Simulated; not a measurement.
HfSiC: geometry relaxation (part 1 of 4)

HfSiC (interface cell, 12 atoms in the cell), computed with DFT r2SCAN, scalar-relativistic, plane waves, PAW, no spin polarisation.

The structure derives from an entry of the Crystallography Open Database. It belongs to a series of runs on one base structure; here: film shifted by (0.5, 0.5) in the plane. Figures and captions count atoms from 1; the log counts them from 0 in places.

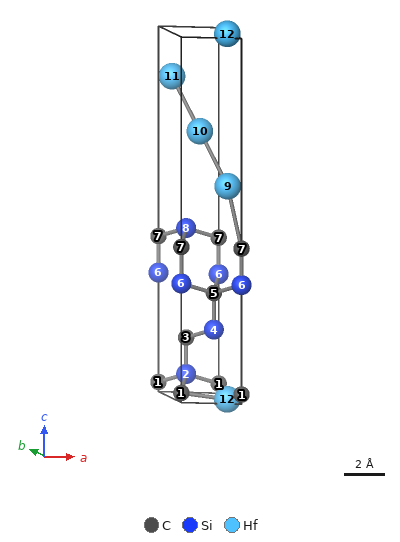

Figure 1. The structure as given in the input (ball-and-stick view of the cell of the calculation, seen slightly off an axis; atoms are numbered from 1 in the order of the input). An atom can appear more than once, as a periodic image.

Results in brief:

| quantity | value |
| --- | --- |
| outcome | converged |
| electrons treated | 136 |
| free energy | −66497.4503 eV |
| Fermi energy | 16.727 eV |
| gap on the k-point mesh | none (metallic) |
| final volume | 163.09 Å³ |
| largest force (length of the vector) at the end | 0.014 eV/Å |
| hardware | 4 threads of Intel Xeon (Sapphire Rapids), 64 GiB of memory available, shared host |
| wall time | 27 min (CPU time 1.8 h) |
| peak memory | 1.8 GiB |

Spin–orbit coupling is left out, which matters for Hf.

Input:
```yaml
crystal:
  lattice:
    - [3.0803621772, 0.0, 0.0]
    - [-1.5401810886, 2.6676718983, 0.0]
    - [0.0, 0.0, 18.9025626397]
  atoms:
    - { symbol: C, position: [1.0, 1.0, 0.0264514399] }
    - { symbol: Si, position: [0.3333333333, 0.6666666667, 0.0597155168] }
    - { symbol: C, position: [1.3333333333, 1.6666666667, 0.1595077473] }
    - { symbol: Si, position: [0.6666666667, 1.3333333333, 0.1927718242] }
    - { symbol: C, position: [1.6666666667, 2.3333333333, 0.2925640548] }
    - { symbol: Si, position: [1.0, 2.0, 0.3258281316] }
    - { symbol: C, position: [2.0, 3.0, 0.4256203622] }
    - { symbol: Si, position: [1.3333333333, 2.6666666667, 0.4588844391] }
    - { symbol: Hf, position: [1.8333333333, 3.1666666667, 0.5906126099] }
    - { symbol: Hf, position: [1.4985458651, 3.5014541349, 0.7295438743] }
    - { symbol: Hf, position: [1.1637583969, 3.8362416031, 0.8684751387] }
    - { symbol: Hf, position: [0.8289709287, 4.1710290713, 1.0074064032] }
basis:
  ecutwfc: 500
kpoints:
  mp_grid: { grid: [12, 12, 2] }
hamiltonian:
  xc: r2scan
scf:
  occupations: { method: gaussian, width: 0.1 }
output:
  forces: true
  stress: true
  eigenvalues: true
  populations: true
  write_density: true
  write_potential: true
  elf: true
  volumetric_format: npy
relax:
  adjacent_minimum: "off"
  f_tol: 0.02
  max_steps: 70
  cell: { fix: [a, b, gamma, alpha, beta], stress_tol: 0.15 }
```

Launched with:
```bash
dft run input.yaml --threads 4 --pin off --max-ram 10240MiB --backend cpu --events-out ev --progress --plain --runs-dir out
```

Log:
```
Engine: dft, x86_64-unknown-linux-gnu
Pseudopotentials: kind: paw
Pseudopotential: C, paw, valence charge 4, recommended cutoff 500 eV (meta_gga), C.paw
Pseudopotential: Si, paw, valence charge 4, recommended cutoff 500 eV (meta_gga), Si.paw
Pseudopotential: Hf, paw, valence charge 26, recommended cutoff 500 eV (meta_gga), Hf.paw
Functional definition: r2SCAN
  parameter k0 = 0.174
  parameter k1 = 0.065
  parameter a1 = 4.9479
  exchange = r2scan_x(k0 = k0, k1 = k1, a1 = a1)
  correlation = r2scan_c
Crystal: 12 atoms, lattice volume = 155.330 Å³
Basis set: ecut = 500 eV, 3993 PW (Γ), exchange–correlation on 96×96×576 points (64 copies of the dense FFT grid, shifted against one another)
Bands: 82, of which v1, the nominal top of the filled ones, is band 68 counted from 1 (67 counted from 0)
Symmetry: 2 space group operations
Space group: Cm (ITA 8), of the structure as read, at distance tolerance 5.4e-5 Å
k-points: 86 of 288 (time reversal used)
Non-local potential: C, projectors of the file, l = 0: 2, l = 1: 2, l = 2: 1
Non-local potential: Si, projectors of the file, l = 0: 2, l = 1: 2, l = 2: 2
Non-local potential: Hf, projectors of the file, l = 0: 3, l = 1: 2, l = 2: 2, l = 3: 3
PAW form: soft (Blöchl's): semilocal exchange-correlation on the pseudo side does not see the compensation charge
PAW frozen core: C, regenerated for the run's functional (the file was generated under x = pbe(κ = 0.804, μ = 0.2195149727645171), c = pbe(β = 0.06672455060314922))
PAW frozen core: Si, regenerated for the run's functional (the file was generated under x = pbe(κ = 0.804, μ = 0.2195149727645171), c = pbe(β = 0.06672455060314922))
PAW frozen core: Hf, regenerated for the run's functional (the file was generated under x = pbe(κ = 0.804, μ = 0.2195149727645171), c = pbe(β = 0.06672455060314922))
PAW one-centre angular grid: C, 302 points (default); XC on 239 of its mesh's 2573 points in the sphere
PAW one-centre angular grid: Si, 302 points (default); XC on 160 Gauss nodes
PAW one-centre angular grid: Hf, 974 points (default); XC on 160 Gauss nodes
Initial density: superposition of atomic densities (neutral atoms: chi_scale 0, normalization atom), corrected by the library's trained network
Initial wavefunctions: pseudopotential atomic-orbital guess
Functional: x = r2scan, c = r2scan; τ floored in thin density (d = 2e-4 eV/Å³)
SCF iter   1: F=—  HF=-117822.655164 eV  |F-HF|=—  |Δ(HF+E_count)|=         —  Δρ=4.70e0  dr2=2.44e5  dr2_τ=7.35e3  ethr=1.77e-3  ⟨swp⟩=93.0  Hψ=505163  notcnv=462  defer=6299
preconditioner: auto → LDOS  [metal: Δε(μ)=0.019 eV  Ē_g=67.002 eV  σ=0.100 eV  W_gap=0.11  n_scr=58 (ndim 8)  ℏωp=9.7 eV  f_vac=0.163  D(μ)=1.47/eV (n_scr^D=6)  β→1.0]
SCF iter   2: F=—  HF=-345156.724611 eV  |F-HF|=—  |Δ(HF+E_count)|=    2.27e5  Δρ=4.73e0  dr2=3.62e5  dr2_τ=5.43e5  ethr=1.77e-3  ⟨swp⟩=46.0  Hψ=482546  notcnv=5859  defer=1193
preconditioner: auto → Resta (q_TF=auto, 2.669 Å⁻¹)  ε∞=1.0  [insulator: Δε(μ)=1.445 eV  Ē_g=872.489 eV  σ=0.100 eV  W_gap=0.50  n_scr=58 (ndim 8)  ℏωp=0.2 eV  f_vac=0.530  D(μ)=0.08/eV (n_scr^D=0)  ε∞_Penn≈1.0  vacuum switching on, ρ_ref=5.5e1 e/Å³  β→0.5]
SCF iter   3: F=—  HF=-177444.572763 eV  |F-HF|=—  |Δ(HF+E_count)|=    1.68e5  Δρ=3.05e0  dr2=2.66e5  dr2_τ=1.61e5  ethr=1.77e-3  ⟨swp⟩=46.0  Hψ=382395  notcnv=5812  defer=1223
SCF iter   4: F=—  HF=-110679.566985 eV  |F-HF|=—  |Δ(HF+E_count)|=    6.68e4  Δρ=2.99e0  dr2=2.29e5  dr2_τ=7.15e3  ethr=1.77e-3  ⟨swp⟩=46.0  Hψ=458533  notcnv=4241  defer=1225
SCF iter   5: F=—  HF=-100991.767946 eV  |F-HF|=—  |Δ(HF+E_count)|=    9.69e3  Δρ=2.90e0  dr2=1.95e5  dr2_τ=4.76e3  ethr=1.77e-3  ⟨swp⟩=46.0  Hψ=523294  notcnv=5269  defer=1195
SCF iter   6: F=—  HF=-109511.355355 eV  |F-HF|=—  |Δ(HF+E_count)|=    8.52e3  Δρ=3.75e0  dr2=1.33e5  dr2_τ=2.56e4  ethr=1.77e-3  ⟨swp⟩=46.0  Hψ=419542  notcnv=5449  defer=1197
SCF iter   7: F=—  HF=-82687.794137 eV  |F-HF|=—  |Δ(HF+E_count)|=    2.68e4  Δρ=3.03e0  dr2=9.07e4  dr2_τ=3.93e3  ethr=1.77e-3  ⟨swp⟩=38.2  Hψ=178612  notcnv=0  defer=1157
SCF iter   8: F=—  HF=-71781.294100 eV  |F-HF|=—  |Δ(HF+E_count)|=    1.09e4  Δρ=1.28e0  dr2=1.77e4  dr2_τ=7.23e4  ethr=1.77e-3  ⟨swp⟩=45.3  Hψ=250464  notcnv=73  defer=1180
SCF iter   9: F=—  HF=-70435.166417 eV  |F-HF|=—  |Δ(HF+E_count)|=    1.35e3  Δρ=1.23e0  dr2=2.62e4  dr2_τ=8.40e2  ethr=1.77e-3  ⟨swp⟩=26.1  Hψ=143906  notcnv=0  defer=943
SCF iter  10: F=—  HF=-68942.228596 eV  |F-HF|=—  |Δ(HF+E_count)|=    1.49e3  Δρ=1.65e0  dr2=3.16e4  dr2_τ=1.88e4  ethr=1.77e-3  ⟨swp⟩=32.6  Hψ=155773  notcnv=0  defer=1024
SCF iter  11: F=—  HF=-88256.305874 eV  |F-HF|=—  |Δ(HF+E_count)|=    1.93e4  Δρ=2.64e0  dr2=1.97e5  dr2_τ=1.14e3  ethr=1.77e-3  ⟨swp⟩=46.0  Hψ=560404  notcnv=5278  defer=1150  recentre
SCF iter  12: F=—  HF=-70721.556135 eV  |F-HF|=—  |Δ(HF+E_count)|=    1.75e4  Δρ=2.32e0  dr2=1.04e5  dr2_τ=6.21e3  ethr=1.77e-3  ⟨swp⟩=46.0  Hψ=261444  notcnv=2259  defer=1186
SCF iter  13: F=—  HF=-68374.388303 eV  |F-HF|=—  |Δ(HF+E_count)|=    2.35e3  Δρ=1.49e0  dr2=2.69e4  dr2_τ=4.73e3  ethr=1.77e-3  ⟨swp⟩=27.5  Hψ=194376  notcnv=0  defer=1044
SCF iter  14: F=—  HF=-70897.803407 eV  |F-HF|=—  |Δ(HF+E_count)|=    2.52e3  Δρ=1.57e0  dr2=6.85e4  dr2_τ=2.31e2  ethr=1.77e-3  ⟨swp⟩=45.9  Hψ=282570  notcnv=1077  defer=1174  recentre
SCF iter  15: F=—  HF=-68650.883700 eV  |F-HF|=—  |Δ(HF+E_count)|=    2.25e3  Δρ=9.58e-1  dr2=3.50e4  dr2_τ=1.29e2  ethr=1.77e-3  ⟨swp⟩=27.5  Hψ=153220  notcnv=0  defer=938
SCF iter  16: F=—  HF=-67312.505907 eV  |F-HF|=—  |Δ(HF+E_count)|=    1.34e3  Δρ=7.74e-1  dr2=5.91e3  dr2_τ=3.12e1  ethr=1.77e-3  ⟨swp⟩=21.4  Hψ=98150  notcnv=0  defer=649
SCF iter  17: F=—  HF=-66868.192198 eV  |F-HF|=—  |Δ(HF+E_count)|=    4.44e2  Δρ=5.20e-1  dr2=2.26e3  dr2_τ=3.79e1  ethr=1.77e-3  ⟨swp⟩=22.1  Hψ=76570  notcnv=0  defer=662
SCF iter  18: F=—  HF=-67259.644343 eV  |F-HF|=—  |Δ(HF+E_count)|=    3.91e2  Δρ=6.27e-1  dr2=1.12e4  dr2_τ=1.05e2  ethr=1.77e-3  ⟨swp⟩=21.4  Hψ=110022  notcnv=0  defer=803  recentre
SCF iter  19: F=—  HF=-66596.854064 eV  |F-HF|=—  |Δ(HF+E_count)|=    6.63e2  Δρ=4.44e-1  dr2=2.47e3  dr2_τ=6.29e1  ethr=1.77e-3  ⟨swp⟩=17.7  Hψ=76844  notcnv=0  defer=625
SCF iter  20: F=—  HF=-66473.223746 eV  |F-HF|=—  |Δ(HF+E_count)|=    1.24e2  Δρ=2.67e-1  dr2=8.05e2  dr2_τ=2.46e1  ethr=1.77e-3  ⟨swp⟩=16.7  Hψ=58823  notcnv=0  defer=680
SCF iter  21: F=—  HF=-66473.927470 eV  |F-HF|=—  |Δ(HF+E_count)|=   7.04e-1  Δρ=2.19e-1  dr2=1.37e3  dr2_τ=1.07e1  ethr=1.77e-3  ⟨swp⟩=14.0  Hψ=49247  notcnv=0  defer=695
SCF iter  22: F=—  HF=-66429.377634 eV  |F-HF|=—  |Δ(HF+E_count)|=    4.45e1  Δρ=1.12e-1  dr2=1.33e2  dr2_τ=1.72e0  ethr=1.77e-3  ⟨swp⟩=13.0  Hψ=36921  notcnv=0  defer=654
SCF iter  23: F=—  HF=-66490.320548 eV  |F-HF|=—  |Δ(HF+E_count)|=    6.09e1  Δρ=1.70e-1  dr2=2.37e3  dr2_τ=6.52e0  ethr=1.77e-3  ⟨swp⟩=16.3  Hψ=54924  notcnv=0  defer=672  recentre
SCF iter  24: F=—  HF=-66429.827809 eV  |F-HF|=—  |Δ(HF+E_count)|=    6.05e1  Δρ=7.52e-2  dr2=5.21e1  dr2_τ=6.32e-1  ethr=1.77e-3  ⟨swp⟩=11.4  Hψ=37781  notcnv=0  defer=639
SCF iter  25: F=—  HF=-66426.306935 eV  |F-HF|=—  |Δ(HF+E_count)|=    3.52e0  Δρ=3.91e-2  dr2=2.36e1  dr2_τ=4.11e-1  ethr=1.77e-3  ⟨swp⟩=9.0  Hψ=20385  notcnv=0  defer=648
SCF iter  26: F=—  HF=-66426.185963 eV  |F-HF|=—  |Δ(HF+E_count)|=   1.21e-1  Δρ=3.40e-2  dr2=4.59e1  dr2_τ=1.05e-1  ethr=1.77e-3  ⟨swp⟩=9.4  Hψ=17333  notcnv=0  defer=589
SCF iter  27: F=—  HF=-66425.486329 eV  |F-HF|=—  |Δ(HF+E_count)|=   7.00e-1  Δρ=2.20e-2  dr2=8.99e0  dr2_τ=8.98e-2  ethr=1.77e-3  ⟨swp⟩=7.3  Hψ=11870  notcnv=0  defer=586
SCF iter  28: F=—  HF=-66425.127098 eV  |F-HF|=—  |Δ(HF+E_count)|=   3.59e-1  Δρ=1.23e-2  dr2=2.07e0  dr2_τ=1.05e-2  ethr=1.77e-3  ⟨swp⟩=6.3  Hψ=11034  notcnv=0  defer=565
SCF iter  29: F=—  HF=-66425.038172 eV  |F-HF|=—  |Δ(HF+E_count)|=   8.89e-2  Δρ=9.52e-3  dr2=7.30e-1  dr2_τ=7.17e-3  ethr=1.52e-3  ⟨swp⟩=7.0  Hψ=11175  notcnv=0  defer=572
SCF iter  30: F=—  HF=-66424.998396 eV  |F-HF|=—  |Δ(HF+E_count)|=   3.98e-2  Δρ=5.89e-3  dr2=1.75e-1  dr2_τ=2.12e-3  ethr=5.37e-4  ⟨swp⟩=4.7  Hψ=10814  notcnv=0  defer=533
SCF iter  31: F=—  HF=-66425.011529 eV  |F-HF|=—  |Δ(HF+E_count)|=   1.31e-2  Δρ=5.40e-3  dr2=1.05e0  dr2_τ=3.81e-3  ethr=1.29e-4  ⟨swp⟩=4.3  Hψ=9433  notcnv=0  defer=526  recentre
SCF iter  32: F=—  HF=-66424.994508 eV  |F-HF|=—  |Δ(HF+E_count)|=   1.70e-2  Δρ=2.77e-3  dr2=7.33e-2  dr2_τ=4.11e-4  ethr=1.29e-4  ⟨swp⟩=4.6  Hψ=9133  notcnv=0  defer=532
SCF iter  33: F=—  HF=-66424.994577 eV  |F-HF|=—  |Δ(HF+E_count)|=   6.85e-5  Δρ=1.64e-3  dr2=3.45e-3  dr2_τ=1.04e-4  ethr=5.39e-5  ⟨swp⟩=1.8  Hψ=7660  notcnv=0  defer=507
SCF iter  34: F=—  HF=-66424.994792 eV  |F-HF|=—  |Δ(HF+E_count)|=   2.15e-4  Δρ=7.48e-4  dr2=5.15e-3  dr2_τ=6.70e-5  ethr=2.54e-6  ⟨swp⟩=2.2  Hψ=11646  notcnv=0  defer=503
SCF iter  35: F=—  HF=-66424.994756 eV  |F-HF|=—  |Δ(HF+E_count)|=   3.62e-5  Δρ=4.15e-4  dr2=1.51e-3  dr2_τ=2.18e-5  ethr=2.54e-6  ⟨swp⟩=2.0  Hψ=7333  notcnv=0  defer=502
SCF iter  36: F=—  HF=-66424.994902 eV  |F-HF|=—  |Δ(HF+E_count)|=   1.46e-4  Δρ=4.45e-4  dr2=5.55e-3  dr2_τ=3.32e-5  ethr=1.11e-6  ⟨swp⟩=2.0  Hψ=7134  notcnv=0  defer=502  recentre
SCF iter  37: F=—  HF=-66424.994746 eV  |F-HF|=—  |Δ(HF+E_count)|=   1.56e-4  Δρ=2.94e-4  dr2=8.09e-4  dr2_τ=5.06e-6  ethr=1.11e-6  ⟨swp⟩=2.0  Hψ=7070  notcnv=0  defer=502
SCF iter  38: F=—  HF=-66424.994752 eV  |F-HF|=—  |Δ(HF+E_count)|=   5.73e-6  Δρ=1.33e-4  dr2=6.25e-5  dr2_τ=7.80e-7  ethr=5.95e-7  ⟨swp⟩=1.1  Hψ=6560  notcnv=0  defer=501
SCF iter  39: F=—  HF=-66424.994737 eV  |F-HF|=—  |Δ(HF+E_count)|=   1.50e-5  Δρ=6.80e-5  dr2=1.31e-4  dr2_τ=3.70e-7  ethr=4.60e-8  ⟨swp⟩=2.0  Hψ=9850  notcnv=0  defer=501
SCF iter  40: F=—  HF=-66424.994737 eV  |F-HF|=—  |Δ(HF+E_count)|=   2.33e-7  Δρ=3.26e-5  dr2=3.92e-5  dr2_τ=2.01e-7  ethr=4.60e-8  ⟨swp⟩=1.0  Hψ=6549  notcnv=0  defer=501
SCF iter  41: F=—  HF=-66424.994736 eV  |F-HF|=—  |Δ(HF+E_count)|=   5.26e-7  Δρ=2.12e-5  dr2=3.47e-6  dr2_τ=3.47e-8  ethr=2.88e-8  ⟨swp⟩=1.0  Hψ=6554  notcnv=0  defer=501
SCF iter  42: F=—  HF=-66424.994736 eV  |F-HF|=—  |Δ(HF+E_count)|=   6.24e-9  Δρ=1.57e-5  dr2=1.10e-6  dr2_τ=3.02e-8  ethr=2.55e-9  ⟨swp⟩=1.6  Hψ=7118  notcnv=0  defer=501
SCF iter  43: F=—  HF=-66424.994736 eV  |F-HF|=—  |Δ(HF+E_count)|=   1.15e-8  Δρ=1.11e-5  dr2=2.58e-7  dr2_τ=5.19e-9  ethr=8.10e-10  ⟨swp⟩=1.3  Hψ=6659  notcnv=0  defer=501
SCF iter  44: F=-66424.994736 eV  HF=-66424.994736 eV  |F-HF|=1.52e-8  |Δ(HF+E_count)|=   5.31e-8  Δρ=5.13e-6  dr2=5.30e-8  dr2_τ=1.42e-9  ethr=7.35e-11  ⟨swp⟩=23.0  Hψ=77052  notcnv=0
SCF 1 converged in 44 iterations: F = -66424.994736 eV  dr2 = 5.30e-8
  greatest PAW one-centre occupation: 1.029 electrons in one spin orbital (limit 2), on the C atom at site 0 (counted from 0), in its partial waves of l = 1
relax step   1: F+E_penalty+E_count = -66424.99473610 eV  Δ(F+E_penalty+E_count) = +0.000e0 eV  max|allowed force component| = 2.184e2 eV/Å  Δτ_max = 0.0000 Å  P = +124.992 GPa  Ω = 155.330 Å³  fix = [a, b, alpha, beta, gamma]  reactions: a +157.687, b +157.687 GPa; alpha +55.022, beta -55.022, gamma +21.480 GPa/rad  (44 SCF iters, dr2 threshold 1.00e-7 eV, accepted)
Crystal: 12 atoms, lattice volume = 155.632 Å³
Initial density: handed on by an earlier stage of this run
Initial wavefunctions: those handed on with the density
SCF iter   1: F=—  HF=-66473.694317 eV  |F-HF|=—  |Δ(HF+E_count)|=         —  Δρ=6.57e-2  dr2=3.16e1  dr2_τ=7.53e0  ethr=3.10e-3  ⟨swp⟩=7.7  Hψ=30455  notcnv=0  defer=73
preconditioner: auto → Kerker (q_TF=auto, 2.668 Å⁻¹)  [metal: Δε(μ)=0.013 eV  Ē_g=16.256 eV  σ=0.100 eV  W_gap=0.07  n_scr=58 (ndim 8)  ℏωp=33.7 eV  f_vac=0.000  D(μ)=5.07/eV (n_scr^D=32)]
SCF iter   2: F=—  HF=-66473.000404 eV  |F-HF|=—  |Δ(HF+E_count)|=   6.94e-1  Δρ=3.11e-2  dr2=1.55e0  dr2_τ=1.97e-1  ethr=3.10e-3  ⟨swp⟩=2.8  Hψ=14909  notcnv=0  defer=534
SCF iter   3: F=—  HF=-66473.004158 eV  |F-HF|=—  |Δ(HF+E_count)|=   3.75e-3  Δρ=1.59e-2  dr2=1.38e0  dr2_τ=5.88e-2  ethr=1.14e-3  ⟨swp⟩=3.3  Hψ=15872  notcnv=0  defer=570
SCF iter   4: F=—  HF=-66472.791769 eV  |F-HF|=—  |Δ(HF+E_count)|=   2.12e-1  Δρ=5.88e-3  dr2=9.56e-2  dr2_τ=1.93e-3  ethr=1.01e-3  ⟨swp⟩=2.5  Hψ=12832  notcnv=0  defer=564
SCF iter   5: F=—  HF=-66472.783642 eV  |F-HF|=—  |Δ(HF+E_count)|=   8.13e-3  Δρ=1.59e-3  dr2=9.84e-3  dr2_τ=3.87e-4  ethr=7.03e-5  ⟨swp⟩=2.0  Hψ=13565  notcnv=0  defer=560
SCF iter   6: F=—  HF=-66472.783613 eV  |F-HF|=—  |Δ(HF+E_count)|=   2.94e-5  Δρ=7.67e-4  dr2=6.42e-3  dr2_τ=1.13e-4  ethr=7.23e-6  ⟨swp⟩=2.0  Hψ=10648  notcnv=0  defer=560
SCF iter   7: F=—  HF=-66472.783453 eV  |F-HF|=—  |Δ(HF+E_count)|=   1.60e-4  Δρ=4.22e-4  dr2=4.28e-3  dr2_τ=4.33e-5  ethr=4.72e-6  ⟨swp⟩=2.0  Hψ=8661  notcnv=0  defer=560
SCF iter   8: F=—  HF=-66472.783222 eV  |F-HF|=—  |Δ(HF+E_count)|=   2.31e-4  Δρ=2.40e-4  dr2=1.49e-3  dr2_τ=5.57e-6  ethr=3.15e-6  ⟨swp⟩=2.0  Hψ=6960  notcnv=0  defer=560
SCF iter   9: F=—  HF=-66472.783162 eV  |F-HF|=—  |Δ(HF+E_count)|=   6.02e-5  Δρ=1.47e-4  dr2=6.29e-4  dr2_τ=2.72e-6  ethr=1.09e-6  ⟨swp⟩=1.2  Hψ=6517  notcnv=0  defer=560
SCF iter  10: F=—  HF=-66472.783093 eV  |F-HF|=—  |Δ(HF+E_count)|=   6.95e-5  Δρ=8.49e-5  dr2=8.41e-5  dr2_τ=7.48e-7  ethr=4.62e-7  ⟨swp⟩=2.0  Hψ=7737  notcnv=0  defer=560
SCF iter  11: F=—  HF=-66472.783087 eV  |F-HF|=—  |Δ(HF+E_count)|=   5.20e-6  Δρ=5.34e-5  dr2=4.39e-5  dr2_τ=6.68e-7  ethr=6.18e-8  ⟨swp⟩=2.1  Hψ=10337  notcnv=0  defer=560
SCF iter  12: F=—  HF=-66472.783083 eV  |F-HF|=—  |Δ(HF+E_count)|=   4.17e-6  Δρ=3.98e-5  dr2=1.56e-5  dr2_τ=1.04e-7  ethr=3.23e-8  ⟨swp⟩=2.0  Hψ=9353  notcnv=0  defer=560
SCF iter  13: F=—  HF=-66472.783083 eV  |F-HF|=—  |Δ(HF+E_count)|=   6.46e-7  Δρ=2.04e-5  dr2=7.20e-6  dr2_τ=3.12e-8  ethr=1.14e-8  ⟨swp⟩=2.0  Hψ=9373  notcnv=0  defer=560
SCF iter  14: F=—  HF=-66472.783082 eV  |F-HF|=—  |Δ(HF+E_count)|=   5.27e-7  Δρ=1.02e-5  dr2=2.92e-6  dr2_τ=1.20e-8  ethr=5.29e-9  ⟨swp⟩=1.7  Hψ=7206  notcnv=0  defer=560
SCF iter  15: F=-66472.783081 eV  HF=-66472.783082 eV  |F-HF|=1.32e-6  |Δ(HF+E_count)|=   1.69e-7  Δρ=9.60e-6  dr2=1.16e-6  dr2_τ=1.63e-8  ethr=8.82e-10  ⟨swp⟩=16.7  Hψ=66865  notcnv=0
SCF 2 converged in 15 iterations: F = -66472.783081 eV  dr2 = 1.16e-6
  greatest PAW one-centre occupation: 0.998 electrons in one spin orbital (limit 2), on the Hf atom at site 9 (counted from 0), in its partial waves of l = 3
relax step   2: F+E_penalty+E_count = -66472.78308057 eV  Δ(F+E_penalty+E_count) = -4.779e1 eV  max|allowed force component| = 4.425e1 eV/Å  Δτ_max = 0.1949 Å  P = +55.851 GPa  Ω = 155.632 Å³  energy of the carried Pulay correction = -5.503e-4 eV  fix = [a, b, alpha, beta, gamma]  reactions: a +65.004, b +65.004 GPa; alpha +20.160, beta -20.160, gamma -15.728 GPa/rad  (15 SCF iters, dr2 threshold 1.20e-6 eV, accepted)
[... from here on the SCF iterations and repeated set-up lines of each step are left out, up to the last step ...]
SCF 3 converged in 16 iterations: F = -66483.635328 eV  dr2 = 9.62e-7
relax step   3: F+E_penalty+E_count = -66483.63532751 eV  Δ(F+E_penalty+E_count) = -1.085e1 eV  max|allowed force component| = 2.753e1 eV/Å  Δτ_max = 0.1960 Å  P = +36.452 GPa  Ω = 158.627 Å³  energy of the carried Pulay correction = -5.942e-3 eV  fix = [a, b, alpha, beta, gamma]  reactions: a +39.132, b +39.132 GPa; alpha +17.372, beta -17.372, gamma -3.803 GPa/rad  (16 SCF iters, dr2 threshold 1.20e-6 eV, accepted)
SCF 4 converged in 15 iterations: F = -66491.034157 eV  dr2 = 1.13e-6
relax step   4: F+E_penalty+E_count = -66491.03415717 eV  Δ(F+E_penalty+E_count) = -7.399e0 eV  max|allowed force component| = 1.252e1 eV/Å  Δτ_max = 0.1960 Å  P = +19.277 GPa  Ω = 161.799 Å³  energy of the carried Pulay correction = -1.154e-2 eV  fix = [a, b, alpha, beta, gamma]  reactions: a +18.788, b +18.788 GPa; alpha +10.870, beta -10.870, gamma -1.556 GPa/rad  (15 SCF iters, dr2 threshold 1.20e-6 eV, accepted)
SCF 5 converged in 17 iterations: F = -66494.526664 eV  dr2 = 4.53e-7
relax step   5: F+E_penalty+E_count = -66494.52666373 eV  Δ(F+E_penalty+E_count) = -3.493e0 eV  max|allowed force component| = 5.546e0 eV/Å  Δτ_max = 0.1950 Å  P = +8.211 GPa  Ω = 165.641 Å³  energy of the carried Pulay correction = -1.818e-2 eV  fix = [a, b, alpha, beta, gamma]  reactions: a +7.841, b +7.841 GPa; alpha +6.382, beta -6.382, gamma -1.312 GPa/rad  (17 SCF iters, dr2 threshold 1.20e-6 eV, accepted)
SCF 6 converged in 16 iterations: F = -66495.900184 eV  dr2 = 6.68e-7
```
